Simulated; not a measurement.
# How many bands does the GW gap of Ge3N4 (P6_3/m) need?, part 2 of 2

How do accuracy and time trade against each other in G0W0 on Ge3N4 (P6_3/m)?

G0W0 on PBE, plane waves, PAW. Known limits of the many-body steps: not at the basis limit; no spin-orbit coupling; coarse k mesh.

So far. Step 4 (795 empty bands, screening to 160 eV): Against the run with 3×3×4 mesh, 369 empty bands, screening to 96 eV, the gap moves by −0.004 eV.

## 5. Changing the frequency model: 3×3×4 mesh, 369 empty bands, screening to 96 eV, plasmon pole

A plasmon pole stands in for the full frequency dependence of the screening; this run shows what that costs in accuracy. Bands and cutoff differ from the step before, so it is read against an earlier run that matches them.

input.yaml reads:

```yaml
crystal:
  lattice:
    - [8.0509314886, 0.0, 0.0]
    - [-4.0254657443, 6.9723111933, 0.0]
    - [0.0, 0.0, 3.08352139]
  atoms:
    - { symbol: Ge, position: [0.8291483, 0.2354845, 0.75] }
    - { symbol: Ge, position: [0.5936638, 0.8291483, 0.25] }
    - { symbol: Ge, position: [0.2354845, 0.4063362, 0.25] }
    - { symbol: Ge, position: [0.7645155, 0.5936638, 0.75] }
    - { symbol: Ge, position: [0.4063362, 0.1708517, 0.75] }
    - { symbol: Ge, position: [0.1708517, 0.7645155, 0.25] }
    - { symbol: "N", position: [0.66666667, 0.33333333, 0.75] }
    - { symbol: "N", position: [0.33333333, 0.66666667, 0.25] }
    - { symbol: "N", position: [0.6696316, 0.97271698, 0.75] }
    - { symbol: "N", position: [0.69691462, 0.6696316, 0.25] }
    - { symbol: "N", position: [0.97271698, 0.30308538, 0.25] }
    - { symbol: "N", position: [0.02728302, 0.69691462, 0.75] }
    - { symbol: "N", position: [0.3303684, 0.02728302, 0.25] }
    - { symbol: "N", position: [0.30308538, 0.3303684, 0.75] }
kpoints:
  mp_grid: { grid: [3, 3, 4] }
hamiltonian:
  xc: pbe
scf:
  occupations: { method: fixed }
gw:
  n_empty_bands: 369
  ecut_chi: 96
  qp_bands: [v4, c4]
  qp_kpoints: band_edges
  screening: { model: godby_needs }
```

Launch:

```bash
dft run input.yaml --threads 2 --pin off --max-ram 92160MiB --backend cuda --events-out ev --progress --plain --runs-dir out --devices 1 --max-vram 13GiB  # rebuilt from the run's record
```

Numbers of over 12 decimals in the logs are rounded to 6 here.

The log of the run:

```text
GPUs: using 1 of 1 available (devices: 1).
[...]
GPU FFT provider: cuFFT
GPU libraries: cuBLAS 13.8.2, cuFFT 12.4.0, cuSOLVER 12.3.4
Crystal: 14 atoms, lattice volume = 173.089 Å³
Basis set: ecut = 420 eV, 3377 PW (Γ)
Bands: 76, of which v1, the nominal top of the filled ones, is band 62 counted from 1 (61 counted from 0)
Symmetry: 12 space group operations
[...]
k-points: 9 of 36
[...]
0    66     12.5878    -9.5351    -4.3107   -14.6742  0.8345    13.4192    13.4161  root
[...]
8    63     12.9077   -10.9436    -4.2559   -16.1671  0.8291    13.8795    13.8752  root
     8    64     12.9077   -10.9436    -4.2559   -16.1671  0.8291    13.8795    13.8752  root
     8    65     13.9287   -10.8353    -4.3127   -16.2002  0.8248    14.9859    14.9810  root
     8    66     13.9287   -10.8353    -4.3127   -16.2002  0.8248    14.9859    14.9810  root
[key lines of the parts left out:]
SCF converged after 8 iterations
Free energy (F): -28841.831923 eV
Fermi energy:    8.881377 eV
```

It took 26 s on 1 × NVIDIA H100 80GB HBM3 (shared by 6 runs) with 2 threads of AMD EPYC 7R13 (Zen 3), shared host; peak memory 2.2 GiB; 43 s of CPU time.

This step gave:

| Property | Result |
| --- | --- |
| bands summed | 431 |
| plasmon-pole fit frequency | 31.43 eV |
| RPA ε∞ on this mesh (eigenvalues) | 4.889, 4.889, 5.521 |
| plane waves in the screening matrix | 377 |
| G0W0 gap on the mesh | 3.643 eV |
| k of the valence top | 0, 0, 0 |
| k of the conduction bottom | 0, 0, 0 |
| starting gap on the mesh | 2.161 eV |
| least direct G0W0 gap on the computed points | 3.643 eV |

Against the run with 3×3×4 mesh, 369 empty bands, screening to 96 eV, the gap moves by +0.001 eV.

## 6. Changing the files: 3×3×4 mesh, 369 empty bands, screening to 96 eV, hard PAW files

Other atomic data (hard PAW) test the pseudisation: the cutoff goes from 420 to 870 eV, with the same valence electrons.

input.yaml: that of step 5 with these lines changed.

```diff
@@ -24,2 +24,3 @@
   xc: pbe
+  pseudopotentials: { kind: paw, source: dft }
 scf:
@@ -31,2 +32,2 @@
   qp_kpoints: band_edges
-  screening: { model: godby_needs }
+  screening: { model: contour_deformation }
```

The log of the run:

```text
GPUs: using 1 of 1 available (devices: 1).
[...]
GPU FFT provider: cuFFT
GPU libraries: cuBLAS 13.8.2, cuFFT 12.4.0, cuSOLVER 12.3.4
Crystal: 14 atoms, lattice volume = 173.089 Å³
Basis set: ecut = 870 eV, 10161 PW (Γ)
Bands: 76, of which v1, the nominal top of the filled ones, is band 62 counted from 1 (61 counted from 0)
Symmetry: 12 space group operations
[...]
k-points: 9 of 36
[...]
0    66     13.6690    -9.5358    -4.3179   -14.6689  0.8180    14.4907    14.4842  root
[...]
8    63     13.9955   -10.9413    -4.2714   -16.1577  0.8134    14.9491    14.9406  root
     8    64     13.9955   -10.9413    -4.2714   -16.1577  0.8134    14.9491    14.9406  root
     8    65     15.0137   -10.8398    -4.3423   -16.1977  0.8070    16.0405    16.0294  root
     8    66     15.0137   -10.8398    -4.3423   -16.1977  0.8070    16.0405    16.0294  root
[key lines of the parts left out:]
SCF converged after 10 iterations
Free energy (F): -28867.221895 eV
Fermi energy:    9.963137 eV
```

The job ended after 60 s (1 × NVIDIA H100 80GB HBM3 (shared by 6 runs) with 2 threads; peak memory 2.2 GiB).

Numbers from this step:

```
bands summed                                 : 431
RPA ε∞ on this mesh (eigenvalues)            : 4.877, 4.877, 5.503
plane waves in the screening matrix          : 377
G0W0 gap on the mesh                         : 3.665 eV
k of the valence top                         : 0, 0, 0
k of the conduction bottom                   : 0, 0, 0
starting gap on the mesh                     : 2.181 eV
least direct G0W0 gap on the computed points : 3.665 eV
```

Against the run with 3×3×4 mesh, 369 empty bands, screening to 96 eV, the gap moves by +0.02 eV, while the start moved by +0.02 eV.

## 7. The runs together

Times are wall times on 1 × NVIDIA H100 80GB HBM3 (shared by 6 runs) with 2 threads of AMD EPYC 7R13 (Zen 3), shared host, good to a factor of about two.

```
 mesh        files            frequency  bands summed  cutoff (eV)  start (eV)  G0W0 (eV)   time  host memory (GiB)
3×3×4  default PAW  contour deformation           192           48       2.161      3.471  8.4 s                1.2
3×3×4  default PAW  contour deformation           431           96       2.161      3.642   18 s                1.5
3×3×4  default PAW  contour deformation           857          160       2.161      3.639   39 s                2.4
3×3×4  default PAW         plasmon pole           431           96       2.161      3.643   26 s                2.2
3×3×4     hard PAW  contour deformation           431           96       2.181      3.665   60 s                2.2
```

The parts of the quasiparticle energy at the two band edges (eV; QP = start + Σx + Σc − Vxc):

```csv
run,edge,start,Σx,Σc,Vxc,Z,QP
192 bands,valence top,8.88,-22.51,4.18,-18.24,0.77,8.80
192 bands,conduction bottom,11.04,-12.85,-3.57,-17.65,0.82,12.27
431 bands,valence top,8.88,-22.51,3.79,-18.24,0.77,8.41
431 bands,conduction bottom,11.04,-12.85,-3.79,-17.65,0.81,12.05
857 bands,valence top,8.88,-22.51,3.51,-18.24,0.76,8.13
857 bands,conduction bottom,11.04,-12.85,-4.07,-17.65,0.80,11.77
```

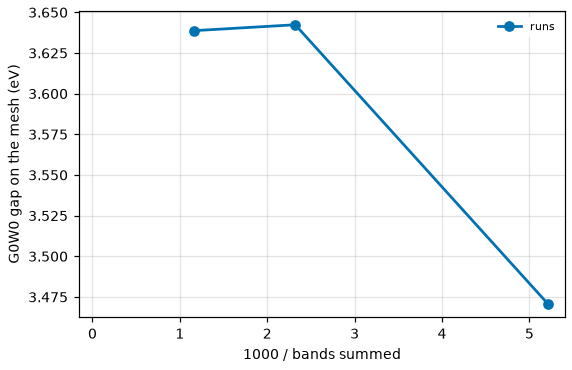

The gap against one over the number of bands.

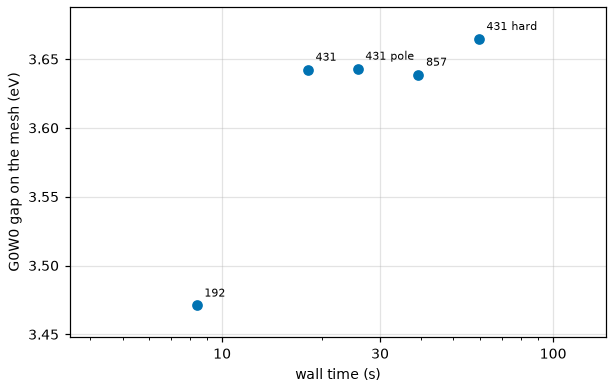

Result against wall time.

## 8. Results

```yaml
192_bands_48_ev: 3.471 eV
431_bands_96_ev: 3.642 eV
857_bands_160_ev: 3.639 eV
mesh_and_start: 3×3×4, PBE
```

In words: From 192 to 857 bands the gap moves by +0.17 eV while the time grows 4.7-fold. Σc changes by −0.67 eV at the valence top and −0.50 eV at the conduction bottom, so the levels themselves move more than the gap between them. The gap turns back along the series, so no limit is drawn from it. The plasmon-pole model gives +0.001 eV against contour deformation, 0 % of the correction, and saved no time in this program. Hard PAW files move the gap by +0.02 eV at equal bands and cutoff, +0.02 eV of it in the start. The 3×3×4 mesh is coarse for this cell (its supercell is 12 Å along the shortest edge). The RPA ε∞ on it, from the PBE start, is 4.87 and 5.50; such meshes misread the long-range screening, most where the gap is narrow. The many-body steps are scalar-relativistic: spin-orbit coupling is not in them.

[Paths, hosts, dates, memory and timing lines, banners, echoed tables and standing remarks are left out of the program output.]

[Logs are printed without paths, hosts, clocks, repeated set-up lines and the standing remarks that a program may print on its own settings, such as how far it seeks lower states.]

[Runs of the session that timed out or met a known fault of the program may be left out.]

[Cells called generated may have been cut or substituted from an entry of the Crystallography Open Database or the Materials Project.]

[Hosts, paths, dates, database ids (printed as entryN), source tags and the programs' standing remarks are cut or masked in the printed files.]
